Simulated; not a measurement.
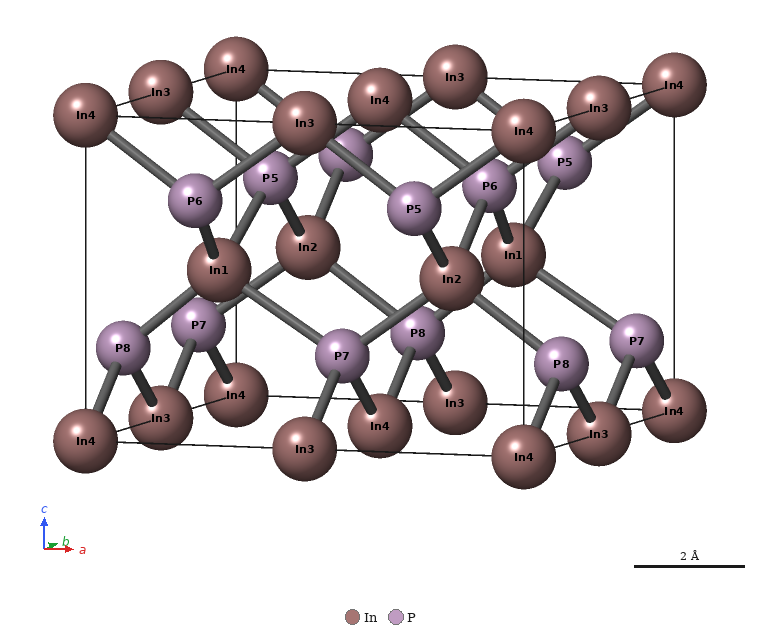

*The structure as given in the input (ball-and-stick view of the cell 2 times as large as that of the calculation, set on its symmetry axes, seen slightly off an axis; atoms are numbered from 1 in the order of the input).*

Near neighbours in the crystal (not all of them lie inside the picture): In has 4 P at 2.37 to 2.80 Å; P has 4 In at 2.37 to 2.80 Å.

## Single-point calculation of InP

- system: InP (Cm, 8 atoms in the cell)
- method: DFT, PBE, plane waves, PAW, no spin polarisation

The structure derives from an entry of the Crystallography Open Database. Some settings of this run were made unusual or wrong on purpose. Figures and captions count atoms from 1; the log counts them from 0 in places.

**The input**
```yaml
crystal:
  lattice:
    - [5.9600684162, 0.0, 0.0]
    - [0.0, -5.9600684162, 0.0]
    - [0.0, 0.0, -5.9600684162]
  atoms:
    - { symbol: In, position: [-0.0311431878, 0.4688568122, 0.5] }
    - { symbol: In, position: [0.5, 0.0, 0.5] }
    - { symbol: In, position: [0.5, 0.5, 0.0] }
    - { symbol: In, position: [0.0, 0.0, 0.0] }
    - { symbol: P, position: [0.75, 0.75, 0.75] }
    - { symbol: P, position: [0.25, 0.25, 0.75] }
    - { symbol: P, position: [0.25, 0.75, 0.25] }
    - { symbol: P, position: [0.75, 0.25, 0.25] }
basis:
  ecutwfc: "120 eV"
kpoints:
  mp_grid: { grid: [6, 6, 6] }
hamiltonian:
  xc: pbe
scf:
  occupations: { method: gaussian, width: 0.05 }
  max_iter: 100
output:
  forces: true
  eigenvalues: true
  stress: true
```

Launch command:
```bash
dft run input.yaml --threads 1 --pin off --max-ram 2560MiB --backend cpu --events-out ev --progress --plain --runs-dir out
```

**Log**
```
Warning: basis.ecutwfc = 120 eV is below the records' recommended 420 eV, and the density's cutoff is lower with it unless basis.ecutrho_ratio is high enough to keep the records' density cutoff: compare with a run at a higher cutoff
Engine: dft, x86_64-unknown-linux-gnu
Pseudopotentials: kind: paw
Pseudopotential: In, paw, valence charge 13, recommended cutoff 420 eV (normal), In.paw
Pseudopotential: P, paw, valence charge 5, recommended cutoff 420 eV (normal), P.paw
Functional definition: PBE
  parameter kappa = 0.804
  parameter beta = 0.06672455060314922
  exchange = pbe_x(kappa = kappa, mu = beta*pi^2/3)
  correlation = pbe_c(beta = beta)
Crystal: 8 atoms, lattice volume = 211.716 Å³
Basis set: ecut = 120 eV, 619 PW (Γ), exchange–correlation on 48×48×48 points (8 copies of the dense FFT grid, shifted against one another)
Bands: 44, of which v1, the nominal top of the filled ones, is band 36 counted from 1 (35 counted from 0)
Symmetry: 2 space group operations
Space group: Cm (ITA 8), of the structure as read, at distance tolerance 6.0e-5 Å
k-points: 68 of 216 (time reversal used)
Non-local potential: In, projectors of the file, l = 0: 2, l = 1: 2, l = 2: 2, l = 3: 2
Non-local potential: P, projectors of the file, l = 0: 2, l = 1: 2, l = 2: 2
PAW form: soft (Blöchl's): semilocal exchange-correlation on the pseudo side does not see the compensation charge
PAW one-centre angular grid: In, 590 points (default); XC on 64 Gauss nodes
PAW one-centre angular grid: P, 110 points (default); XC on 64 Gauss nodes
Initial density: superposition of atomic densities (neutral atoms: chi_scale 0, normalization atom), corrected by the library's trained network
Initial wavefunctions: pseudopotential atomic-orbital guess
Functional: x = pbe(κ = 0.804, μ = 0.2195149727645171), c = pbe(β = 0.06672455060314922)
SCF iter   1: F=—  HF=-24988.562954 eV  |F-HF|=—  |Δ(HF+E_count)|=         —  Δρ=4.88e-1  dr2=3.60e2  ethr=1.77e-3  ⟨swp⟩=6.4  Hψ=12165  notcnv=0
preconditioner: auto → Resta (q_TF=auto, 2.279 Å⁻¹)  ε∞=7.7  [insulator: Δε(μ)=0.109 eV  Ē_g=8.340 eV  σ=0.050 eV  W_gap=0.87  n_scr=32 (ndim 8)  ℏωp=21.7 eV  f_vac=0.029  D(μ)=0.10/eV (n_scr^D=0)  ε∞_Penn≈7.7]
SCF iter   2: F=—  HF=-24839.133033 eV  |F-HF|=—  |Δ(HF+E_count)|=    1.49e2  Δρ=2.27e-1  dr2=6.49e1  ethr=1.77e-3  ⟨swp⟩=4.0  Hψ=9652  notcnv=0  defer=251
SCF iter   3: F=—  HF=-24800.934377 eV  |F-HF|=—  |Δ(HF+E_count)|=    3.82e1  Δρ=2.77e-2  dr2=8.43e-1  ethr=1.77e-3  ⟨swp⟩=4.0  Hψ=9286  notcnv=0  defer=253
SCF iter   4: F=—  HF=-24800.624087 eV  |F-HF|=—  |Δ(HF+E_count)|=   3.10e-1  Δρ=2.56e-3  dr2=1.55e-2  ethr=1.17e-3  ⟨swp⟩=2.1  Hψ=6287  notcnv=0  defer=249
SCF iter   5: F=—  HF=-24800.645615 eV  |F-HF|=—  |Δ(HF+E_count)|=   2.15e-2  Δρ=7.11e-4  dr2=1.45e-3  ethr=2.16e-5  ⟨swp⟩=2.0  Hψ=3906  notcnv=0  defer=249
SCF iter   6: F=—  HF=-24800.647480 eV  |F-HF|=—  |Δ(HF+E_count)|=   1.87e-3  Δρ=2.60e-4  dr2=3.56e-4  ethr=2.01e-6  ⟨swp⟩=2.0  Hψ=3835  notcnv=0  defer=249
SCF iter   7: F=—  HF=-24800.647593 eV  |F-HF|=—  |Δ(HF+E_count)|=   1.13e-4  Δρ=1.21e-4  dr2=6.51e-5  ethr=4.95e-7  ⟨swp⟩=2.0  Hψ=3533  notcnv=0  defer=249
SCF iter   8: F=—  HF=-24800.658589 eV  |F-HF|=—  |Δ(HF+E_count)|=   1.10e-2  Δρ=4.35e-5  dr2=6.02e-6  ethr=9.04e-8  ⟨swp⟩=2.0  Hψ=4906  notcnv=0  defer=249
SCF iter   9: F=—  HF=-24800.658588 eV  |F-HF|=—  |Δ(HF+E_count)|=   8.33e-7  Δρ=1.15e-5  dr2=6.09e-7  ethr=8.35e-9  ⟨swp⟩=2.0  Hψ=3833  notcnv=0  defer=249
SCF iter  10: F=—  HF=-24800.658588 eV  |F-HF|=—  |Δ(HF+E_count)|=   1.34e-7  Δρ=4.63e-6  dr2=1.16e-7  ethr=1.39e-10  ⟨swp⟩=10.8  Hψ=12481  notcnv=0
SCF iter  11: F=-24800.658588 eV  HF=-24800.658588 eV  |F-HF|=3.36e-9  |Δ(HF+E_count)|=   1.42e-8  Δρ=1.27e-6  dr2=3.98e-9  ethr=1.39e-10  ⟨swp⟩=3.0  Hψ=6808  notcnv=0
SCF 1 converged in 11 iterations: F = -24800.658588 eV  dr2 = 3.98e-9
  greatest PAW one-centre occupation: 1.579 electrons in one spin orbital (limit 2), on the In atom at site 0 (counted from 0), in its partial waves of l = 2
```

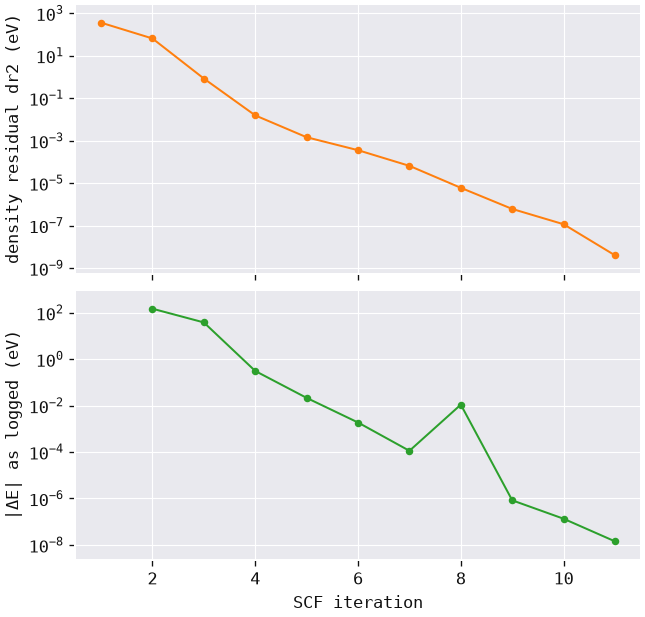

*Convergence of the self-consistent field: density residual dr2 and size of the energy change against the SCF iteration.*

The residual falls at every step.

```
SCF converged after 11 iterations
Free energy (F): -24800.658588 eV
Harris-Foulkes:  -24800.658588 eV  (|F-HF|=3.36e-9)
Internal energy: -24800.657609 eV  (E = F + TS)
E sigma→0 (E₀):  -24800.658098 eV
Entropy (-TS):   -0.000980 eV (-0.122 meV/atom)
Fermi energy:    6.690544 eV
--- Per-component energies (eV) ---
  E_band       = -319.276330
  E_kinetic    = 1898.786005
  E_local      = -4611.227609  (includes V_loc(G=0)·N_el)
  E_nonlocal   = 850.610859
  E_hartree    = 1551.261184
  E_xc         = -1289.433175
  E_vxc        = -869.725038  (∫ρ·V_xc dr)
  E_paw        = -18406.535337  (= ΣΔE_a)
  E_vpaw       = -690.246951  (= ΣTr[D̂ρ^β])
  E_aug_tail   = 0.004163  (compensation charges beyond the density's cutoff)
  E_ewald      = -4794.123698
  E_smearing   = -0.000980  (= −TS)
  E_closure    = 0.000000  (closes the sum)
  Σ components = -24800.658588   (vs F -24800.658588, Δ=0.00e0)
--- Forces (eV/Å), atoms counted from 1 ---
  atom   1  In     1.06648747    -1.06648747    -0.86222737
  atom   2  In    -0.08540813     0.08540813     0.03879520
  atom   3  In    -0.57582122    -0.47781081    -0.04292222
  atom   4  In     0.47781081     0.57582122    -0.04292222
  atom   5  P      0.03181471     0.06912349     0.06127038
  atom   6  P     -0.06912349    -0.03181471     0.06127038
  atom   7  P     -0.08048759     0.08048759    -0.10503943
  atom   8  P     -0.76534493     0.76534493     0.89181434
  max |Σ_I F_I| component: 7.24e-5 eV/Å
--- Stress (GPa, compression-positive) ---
      -12.553867      -2.296217      -0.645310
       -2.296217     -12.553867       0.645310
       -0.645310       0.645310     -12.438729
  P = ⅓ Tr σ = -12.5155 GPa (-125.155 kbar)
--- Band table (eV; the first three rows and the last of 68) ---
  k-point 0: bands = ["-12.9478", "-12.4341", "-11.1788", "-10.7460", "-10.4297", "-8.8788", "-8.4222", "-8.1846", "-8.1171", "-7.9080", "-7.7930", "-7.6655", "-7.5691", "-7.4980", "-7.4931", "-7.3604", "-7.3547", "-6.9081", "-6.8979", "-6.8155", "-5.3197", "-2.3718", "-2.1680", "-2.1598", "-1.1952", "-1.0101", "-0.7957", "4.3733", "4.5583", "4.5791", "4.6510", "4.6666", "4.6912", "4.9071", "6.5347", "6.6505", "6.8093", "7.9076", "7.9705", "8.0411", "9.2654", "9.6145", "9.7865", "10.6413"]
  k-point 1: bands = ["-12.5112", "-11.3535", "-11.0831", "-10.8879", "-10.7122", "-10.4326", "-10.2752", "-10.0635", "-9.7287", "-9.5432", "-9.4986", "-8.9368", "-8.7940", "-8.7864", "-8.3180", "-8.1457", "-8.1089", "-7.9699", "-7.8681", "-7.5486", "-5.2045", "-2.9109", "-2.2804", "-2.1641", "-1.1139", "-1.1106", "-0.4927", "3.9636", "4.3715", "4.3927", "4.5006", "4.5054", "4.6673", "4.7943", "6.4621", "6.4763", "7.1360", "7.8219", "8.1823", "8.2730", "9.3025", "9.8950", "9.9195", "10.5645"]
  k-point 2: bands = ["-12.9135", "-12.4020", "-12.0928", "-10.6729", "-10.5832", "-10.4404", "-10.0747", "-9.9948", "-9.7339", "-9.6303", "-9.4709", "-9.0864", "-8.9805", "-8.9152", "-8.8494", "-8.7703", "-8.5967", "-8.0456", "-7.9963", "-7.2268", "-4.8735", "-3.6732", "-2.2843", "-2.1661", "-1.1330", "-1.0849", "0.6691", "3.0175", "4.0445", "4.0853", "4.2294", "4.2313", "5.0611", "5.1070", "6.0562", "6.0753", "7.7469", "7.9334", "8.7325", "8.7801", "9.7394", "10.1773", "10.7266", "10.8177"]
  k-point 67: bands = ["-12.2954", "-11.9394", "-11.4117", "-11.3927", "-9.1159", "-8.9626", "-8.8023", "-8.6026", "-8.5383", "-8.4484", "-8.4446", "-8.4022", "-8.1886", "-8.1774", "-8.0884", "-7.9396", "-7.8753", "-7.8157", "-7.7877", "-7.6815", "-3.7048", "-3.3852", "-3.3691", "-3.2446", "-0.2736", "-0.0553", "-0.0499", "0.2322", "5.4239", "5.7554", "5.8045", "5.8349", "5.9388", "5.9553", "5.9964", "6.1580", "6.5070", "6.6331", "6.6555", "6.8488", "11.4496", "11.6168", "11.9405", "11.9555"]
```

**What the run reported**

```json
{"quantity": "outcome", "value": "converged"}
{"quantity": "space group (tolerance 0.01 Å)", "value": "Cm (8)"}
{"quantity": "electrons treated", "value": "72"}
{"quantity": "free energy", "value": "−24800.6586 eV"}
{"quantity": "Fermi energy", "value": "6.691 eV"}
{"quantity": "gap on the k-point mesh", "value": "none (metallic)"}
{"quantity": "pressure", "value": "−12.52 GPa"}
{"quantity": "largest force (length of the vector)", "value": "1.737 eV/Å"}
{"quantity": "hardware", "value": "1 thread of Intel Xeon (Granite Rapids), 192 GiB of memory available, shared host"}
{"quantity": "wall time", "value": "7.4 s"}
{"quantity": "peak memory", "value": "0.38 GiB"}
```

**Diagnosis**

The input was spoiled on purpose: a cutoff far too low (`basis.ecutwfc`). The plane-wave basis is far from complete, so energies, forces and above all the stress are wrong. The program still converged, but the numbers can't be taken as results for the intended system. The program warns: the cutoff is below the recommended one.
